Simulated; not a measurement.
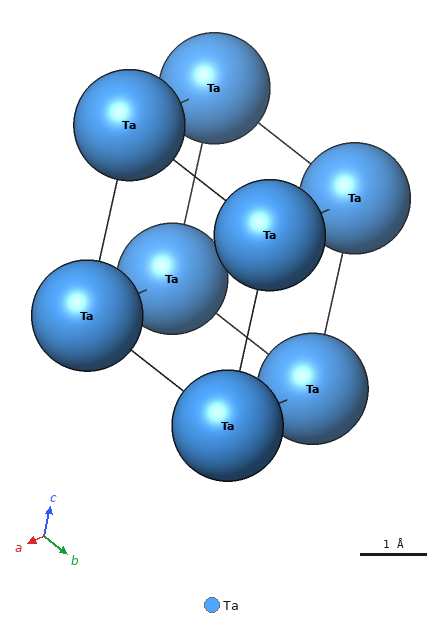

*The structure (spheres-only view of the reduced cell, seen slightly off an axis). An atom can appear more than once, as a periodic image.*

# Single-point calculation, with input and output: Ta

Ta (C2/m, 1 atom in the cell), computed with DFT, RPBE, plane waves, norm-conserving potentials, no spin polarisation.

The structure derives from an entry of the Crystallography Open Database.

**Log**
```
Warning: basis.ecutwfc = 420 eV is below the records' recommended 789.130201 eV, and the density's cutoff is lower with it unless basis.ecutrho_ratio is high enough to keep the records' density cutoff: compare with a run at a higher cutoff
Engine: dft, x86_64-unknown-linux-gnu
Pseudopotentials: kind: nc
Pseudopotential: Ta, nc, valence charge 13, recommended cutoff 789.130201 eV (normal), Ta.nc.paw (PseudoDojo's, or run here from an input of PseudoDojo's: the run reads no file of this project's for it)
Functional definition: RPBE
  parameter kappa = 0.804
  parameter beta = 0.06672455060314922
  exchange = rpbe_x(kappa = kappa, mu = beta*pi^2/3)
  correlation = pbe_c(beta = beta)
Crystal: 1 atoms, lattice volume = 18.427 Å³
Basis set: ecut = 420 eV, 359 PW (Γ), exchange–correlation on 40×40×48 points (8 copies of the dense FFT grid, shifted against one another)
Bands: 11, of which v1, the nominal top of the filled ones, is band 7 counted from 1 (6 counted from 0)
Symmetry: 4 space group operations
Space group: C2/m (ITA 12), of the structure as read, at distance tolerance 2.6e-5 Å
k-points: 632 of 2304
Non-local potential: Ta, projectors of the file, l = 0: 2, l = 1: 2, l = 2: 2, l = 3: 2
Initial density: superposition of atomic densities (chi_scale 0.1, normalization cell)
Initial wavefunctions: pseudopotential atomic-orbital guess
Functional: x = rpbe, c = pbe(β = 0.06672455060314922)
SCF iter   1: F=—  HF=-1771.307482 eV  |F-HF|=—  |Δ(HF+E_count)|=         —  Δρ=4.94e-2  dr2=3.73e-1  ethr=3.10e-3  ⟨swp⟩=6.0  Hψ=45914  notcnv=0
preconditioner: auto → none  [metal: Δε(μ)=0.008 eV  Ē_g=8.210 eV  σ=0.100 eV  W_gap=0.05  n_scr=0 (ndim 8)  ℏωp=19.3 eV  f_vac=0.000  D(μ)=1.17/eV (n_scr^D=14)]
SCF iter   2: F=—  HF=-1771.200529 eV  |F-HF|=—  |Δ(HF+E_count)|=   1.07e-1  Δρ=1.86e-2  dr2=3.04e-2  ethr=2.87e-3  ⟨swp⟩=2.8  Hψ=16921  notcnv=0  defer=145
SCF iter   3: F=—  HF=-1771.203583 eV  |F-HF|=—  |Δ(HF+E_count)|=   3.05e-3  Δρ=5.15e-3  dr2=1.59e-3  ethr=2.34e-4  ⟨swp⟩=2.8  Hψ=11782  notcnv=0  defer=145
SCF iter   4: F=—  HF=-1771.204582 eV  |F-HF|=—  |Δ(HF+E_count)|=   9.99e-4  Δρ=3.52e-4  dr2=6.72e-6  ethr=1.22e-5  ⟨swp⟩=2.1  Hψ=10778  notcnv=0  defer=145
SCF iter   5: F=—  HF=-1771.204589 eV  |F-HF|=—  |Δ(HF+E_count)|=   7.54e-6  Δρ=4.02e-5  dr2=7.76e-8  ethr=7.69e-10  ⟨swp⟩=6.4  Hψ=44551  notcnv=0
SCF iter   6: F=-1771.204589 eV  HF=-1771.204589 eV  |F-HF|=3.18e-10  |Δ(HF+E_count)|=   1.38e-8  Δρ=2.97e-6  dr2=6.63e-10  ethr=5.97e-10  ⟨swp⟩=3.0  Hψ=27202  notcnv=0
SCF 1 converged in 6 iterations: F = -1771.204589 eV  dr2 = 6.63e-10
```

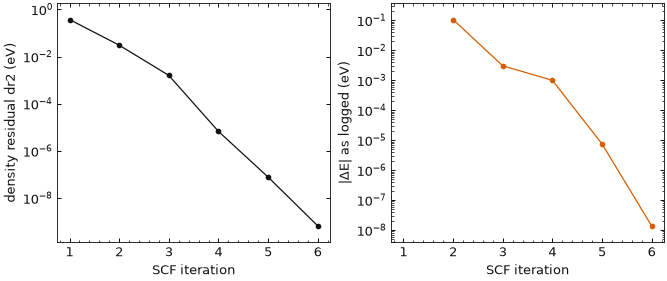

*Convergence of the self-consistent field: density residual dr2 and size of the energy change against the SCF iteration.*

The residual falls at every step.

```
SCF converged after 6 iterations
Free energy (F): -1771.204589 eV
Harris-Foulkes:  -1771.204589 eV  (|F-HF|=3.18e-10)
Internal energy: -1771.198606 eV  (E = F + TS)
E sigma→0 (E₀):  -1771.201598 eV
Entropy (-TS):   -0.005983 eV (-5.983 meV/atom)
Fermi energy:    18.349075 eV
--- Per-component energies (eV) ---
  E_band       = -111.670028
  E_kinetic    = 465.657366
  E_local      = -834.608785  (includes V_loc(G=0)·N_el)
  E_nonlocal   = 127.261352
  E_hartree    = 203.417171
  E_xc         = -403.227057
  E_vxc        = -276.814499  (∫ρ·V_xc dr)
  E_ewald      = -1329.698654
  E_smearing   = -0.005983  (= −TS)
  E_closure    = 0.000000  (closes the sum)
  Σ components = -1771.204589   (vs F -1771.204589, Δ=0.00e0)
--- Forces (eV/Å), atoms counted from 1 ---
  atom   1  Ta    -0.00000000     0.00000000     0.00000000
  max |Σ_I F_I| component: 7.89e-31 eV/Å
--- Stress (GPa, compression-positive) ---
        3.622524      -0.085555       0.041445
       -0.085555       3.622524       0.041445
        0.041445       0.041445       9.450282
  P = ⅓ Tr σ = 5.5651 GPa (55.651 kbar)
--- Band table (eV; the first three rows and the last of 632) ---
  k-point 0: bands = ["-49.1785", "-15.2101", "-15.1200", "-15.1159", "10.3152", "17.7069", "19.7023", "19.7082", "20.3433", "23.3167", "30.8699"]
  k-point 1: bands = ["-49.1796", "-15.2489", "-15.1284", "-15.1278", "10.4886", "17.5769", "19.8228", "19.8296", "20.1025", "23.3615", "31.1942"]
  k-point 2: bands = ["-49.1793", "-15.3621", "-15.1549", "-15.1531", "10.9926", "17.2290", "19.4793", "20.1920", "20.1929", "23.4931", "32.1203"]
  k-point 631: bands = ["-49.0369", "-16.2083", "-15.7960", "-15.4890", "14.0250", "15.0763", "22.3371", "23.7240", "23.8441", "26.1924", "28.1142"]
```

This output came from the following input.

**Input file**
```yaml
crystal:
  lattice:
    - [2.8270010111, -5.9134e-06, -0.0057822244]
    - [-5.9134e-06, 2.8270010111, -0.0057822244]
    - [1.40899864, 1.40899864, 2.2999331776]
  atoms:
    - { symbol: Ta, position: [0.0, 0.0, 0.0] }
basis:
  ecutwfc: 420
kpoints:
  mp_grid: { grid: [12, 12, 16] }
hamiltonian:
  xc: rpbe
  pseudopotentials: { kind: nc }
scf:
  occupations: { method: gaussian, width: 0.1 }
output:
  forces: true
  eigenvalues: true
  stress: true
```

Launch command:
```bash
dft run input.yaml --threads 2 --pin off --max-ram 5120MiB --backend cpu --events-out ev --progress --plain --runs-dir out
```

**Key numbers**

| quantity | value |
| --- | --- |
| outcome | converged |
| space group (tolerance 0.01 Å) | C2/m (12) |
| electrons treated | 13 |
| free energy | −1771.2046 eV |
| Fermi energy | 18.349 eV |
| gap on the k-point mesh | none (metallic) |
| pressure | 5.57 GPa |
| largest force (length of the vector) | under 0.001 eV/Å |
| hardware | 2 threads of AMD EPYC (Zen 5), 64 GiB of memory available, shared host |
| wall time | 1.5 s (CPU time 2.8 s) |
| peak memory | 0.4 GiB |

**Notes**

Settings chosen away from the usual ones: hamiltonian.pseudopotentials set to {"kind": "nc"}; hamiltonian.xc set to rpbe (from pbesol). These settings are looser than, or depart from, a standard set-up, so the numbers are not reference values for this system. Warnings of the run: the cutoff is below the recommended one. Spin–orbit coupling is left out, which matters for Ta.
